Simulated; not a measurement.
# ScS (Fm-3m): from the cell to its phonons, part 3 of 3

Aim: the vibrations of ScS (Fm-3m), their spectra, and whether the structure is stable.

DFT PBEsol, scalar-relativistic, plane waves, PAW.

So far. Step 3 (Relaxing to small forces for the phonons): The forces vanish by symmetry and the pressure is 0.002 GPa, within the tolerances set. The cell now holds 17.03 Å³/atom. Step 4 (Modes at Γ): Before it was imposed, the acoustic sum rule was missed by 3.5e-5 eV/Å². Small misses are needed for a sound result but don't prove that mesh and cutoff are converged. The lowest optical mode is real, 326 cm⁻¹. The relaxed cell has a = 5.146 Å (conventional setting).

The database entry behind the starting cell differs from later determinations by our own check (about 0.5 % short, Sc-poor sample), so it need not match the best structure at ambient conditions.

**5. Response at finite wavevector (continued)**

Interpolated from a 4×4×4 q mesh. Phonon branches along the path, in cm⁻¹:

```csv
point,branch 1,branch 2,branch 3,branch 4,branch 5,branch 6
Γ,0,0,0,326,326,326
X,116,116,125,325,325,338
U,109,146,153,314,319,332
jump to K,109,146,153,314,319,332
Γ,0,0,0,326,326,326
L,141,194,194,286,286,324
W,129,129,148,296,331,331
X,116,116,125,325,325,338
```

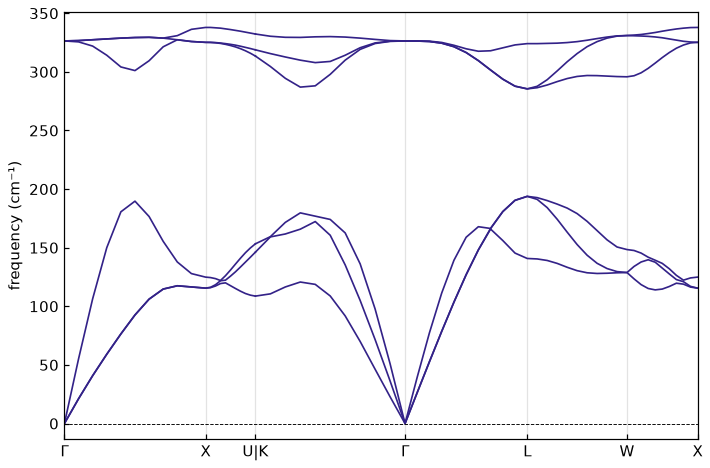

Phonon branches along the path.

The phonon density of states has structure finer than the step of the table below, so its rows give means over 20 cm⁻¹, whole bins alone (the curve runs from 2.5 to 338 cm⁻¹). Peaks (cm⁻¹: height): 127.5: 0.0472, 327.5: 0.165.

Tetrahedra on a 24×24×24 mesh, mean over bins of 5 cm-1. Interpolated from a 4×4×4 q mesh. The phonon density of states by wavenumber; means over each step:

| wavenumber (cm⁻¹) | phonon density of states (1/cm⁻¹/cell) |
| --- | --- |
| 20 | 1.6e-4 |
| 40 | 6.9e-4 |
| 60 | 0.00164 |
| 80 | 0.00318 |
| 100 | 0.00672 |
| 120 | 0.0350 |
| 140 | 0.0412 |
| 160 | 0.0337 |
| 180 | 0.0264 |
| 200 | 0.00129 |
| 220 | 0 |
| 240 | 0 |
| 260 | 0 |
| 280 | 0.00461 |
| 300 | 0.0418 |
| 320 | 0.0839 |

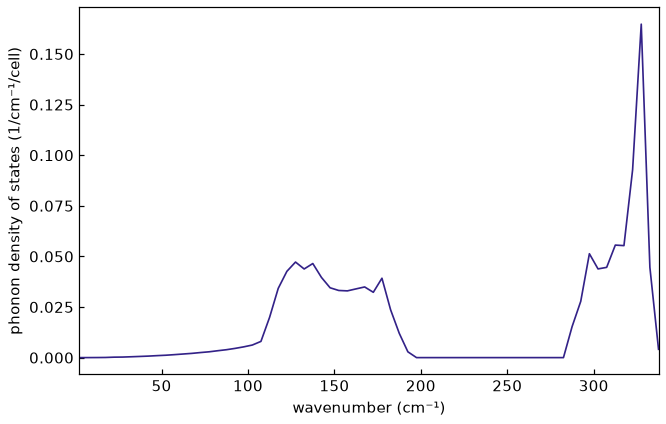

Phonon density of states, plotted against wavenumber.

The partial phonon density of states has structure finer than the step of the table below, so its rows give means over 20 cm⁻¹, whole bins alone (the curve runs from -10 to 358 cm⁻¹). Peaks (cm⁻¹: height): S 126.5: 0.0134, 327.7: 0.0974; Sc 138.0: 0.0342, 175.0: 0.0337, 327.7: 0.0429.

Phonopy on the run's constants, 19x19x19 mesh, Gaussian sigma 2.6 cm-1. Interpolated from a 4×4×4 q mesh. Partial phonon density of states against wavenumber; means over each step; values in 1/cm⁻¹/cell:

| wavenumber (cm⁻¹) | S | Sc |
| --- | --- | --- |
| 0 | 8.1e-6 | 1.2e-5 |
| 20 | 8.0e-5 | 1.2e-4 |
| 40 | 2.9e-4 | 4.2e-4 |
| 60 | 6.7e-4 | 9.8e-4 |
| 80 | 0.00124 | 0.00192 |
| 100 | 0.00242 | 0.00416 |
| 120 | 0.0107 | 0.0244 |
| 140 | 0.0102 | 0.0310 |
| 160 | 0.00424 | 0.0291 |
| 180 | 0.00137 | 0.0254 |
| 200 | 2.3e-5 | 0.00127 |
| 220 | 0 | 0 |
| 240 | 0 | 0 |
| 260 | 0 | 0 |
| 280 | 0.00451 | 1.6e-4 |
| 300 | 0.0374 | 0.00402 |
| 320 | 0.0641 | 0.0214 |
| 340 | 0.0129 | 0.00569 |

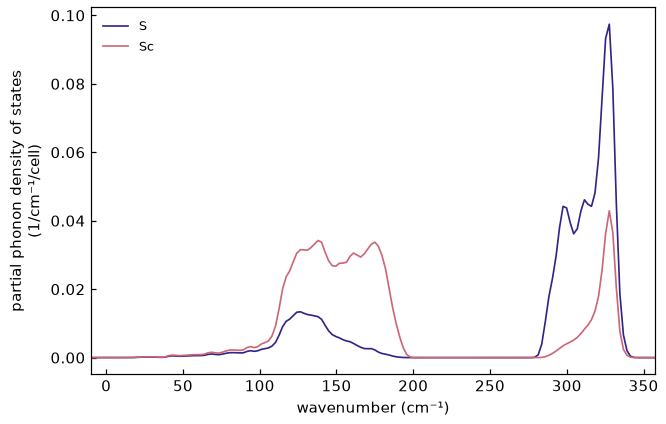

Partial phonon density of states, plotted against wavenumber.

Second derivatives of the energy by pair, one row for each kind of neighbour of each atom listed. Each entry sums the pair over the periodic images of the supercell that the q mesh stands for, and in a polar crystal it holds the long-range dipole part too. Force constants by pair, by row:

```csv
atom,neighbour,distance (Å),third of the trace (eV/Å²),along the pair's line (eV/Å²)
Sc1,itself,0,6.466,–
Sc1,S,2.573,-1.16,-3.266
Sc1,Sc,3.639,0.0805,0.2209
Sc1,S,4.457,-0.0478,-0.1057
Sc1,Sc,5.146,0.1702,0.6516
Sc1,S,5.753,-0.0144,-0.0541
Sc1,Sc,6.302,-0.0356,-0.0909
Sc1,Sc,7.277,-0.015,-0.0348
S2,itself,0,9.7,–
S2,Sc,2.573,-1.16,-3.266
S2,S,3.639,-0.1135,-0.3838
S2,Sc,4.457,-0.0478,-0.1057
S2,S,5.146,-0.1393,-0.4071
S2,Sc,5.753,-0.0144,-0.0541
S2,S,6.302,-0.0029,-0.0031
S2,S,7.277,0.0015,0.026
```

Harmonic thermodynamic functions per atom, from the density of states. Interpolated from a 4×4×4 q mesh. Thermodynamic functions, by row:

| T (K) | F_vib (meV/atom) | S (J/mol-atom/K) | C_V (J/mol-atom/K) |
| --- | --- | --- | --- |
| 0 | 42.7 | 0 | 0 |
| 50 | 42.54 | 1.352 | 3.9 |
| 100 | 40.57 | 6.54 | 11.64 |
| 200 | 27.9 | 17.57 | 19.64 |
| 300 | 5.04 | 26.13 | 22.31 |
| 400 | -25.59 | 32.72 | 23.4 |
| 500 | -62.33 | 38 | 23.93 |
| 600 | -104 | 42.4 | 24.23 |
| 700 | -150 | 46.15 | 24.42 |
| 800 | -199.5 | 49.41 | 24.54 |
| 900 | -252.3 | 52.31 | 24.62 |
| 1000 | -307.9 | 54.91 | 24.68 |

Harmonic mean-square displacement, third of the trace. Interpolated from a 4×4×4 q mesh. Mean square displacements, by row:

| T (K) | Sc1 U_eq (Å²) | S2 U_eq (Å²) |
| --- | --- | --- |
| 0 | 0.00237 | 0.00222 |
| 100 | 0.00321 | 0.00276 |
| 300 | 0.00751 | 0.00565 |
| 600 | 0.01459 | 0.0107 |

Symmetry leaves 8 wavevectors to solve. The lowest mode among them, the acoustic zeros apart, lies at q = (0, 0.25, 0.25) and is real, 92.6 cm⁻¹.

**6. What came out**

```
space group after relaxation (within 0.01 Å)            : Fm-3m
volume per atom                                         : 17.0 Å³
electronic character                                    : no gap on this mesh
highest optical mode at the zone centre (no LO-TO term) : 326 cm⁻¹
lowest optical zone-centre mode                         : 326 cm⁻¹
lowest mode on the q mesh (acoustic modes at Γ apart)   : 92.6 cm⁻¹
highest frequency on the path or at a solved wavevector : 338 cm⁻¹
zero-point energy per atom                              : 42.7 meV
heat capacity at 300 K                                  : 22.3 J/(mol atoms K)
vibrational entropy at 300 K                            : 26.1 J/(mol atoms K)
Debye temperature (second moment)                       : 458 K
imaginary modes on the 4×4×4 q mesh                     : none
```

The structure is a minimum as far as tested: no mode is imaginary at the 8 irreducible wavevectors of the 4×4×4 mesh, and the softest away from the acoustic zeros lies at 93 cm⁻¹. The optical modes at Γ form one degenerate level at 326 cm⁻¹. On the path and the mesh, the widest gap between branches runs from 194 to 286 cm⁻¹. With no gap, or one that is small against the smearing, the frequencies hang on the k mesh and the smearing, most of all near Kohn anomalies. The phonon runs are without spin polarisation, although the cell has an odd electron count. These are harmonic frequencies at zero temperature: anharmonic shifts, linewidths and thermal expansion are left out.

Wall times in the study that this comes from, which may hold more runs than are used here (PBEsol, ScS, 2 atoms, cutoff 420 eV), all on 4 threads of Intel Xeon Platinum 8375C at 2.90GHz (Ice Lake), shared host:

| run | k-mesh | q-mesh | runs | wall time |
| --- | --- | --- | --- | --- |
| SCF | 6×6×6 | – | 1 | 1.6 s |
| cell relaxation | 12×12×12 | – | 2 | 1.7 to 2.4 s each |
| DFPT phonons | 12×12×12 | – | 1 | 4.7 s |
| DFPT phonons | 12×12×12 | 4×4×4 | 1 | 2 min |
| DFPT phonons | 12×12×12 | 2×2×2 | 1 | 20 s |
| DFPT phonons | 12×12×12 | 3×3×3 | 1 | 54 s |
| DFPT phonons | 12×12×12 | 6×6×6 | 1 | 6.4 min |

[Logs are printed without paths, hosts, clocks, repeated set-up lines and the standing remarks that a program may print on its own settings, such as how far it seeks lower states.]

[Hosts, paths, dates, database ids (printed as entryN), source tags and the programs' standing remarks are cut or masked in the printed files.]
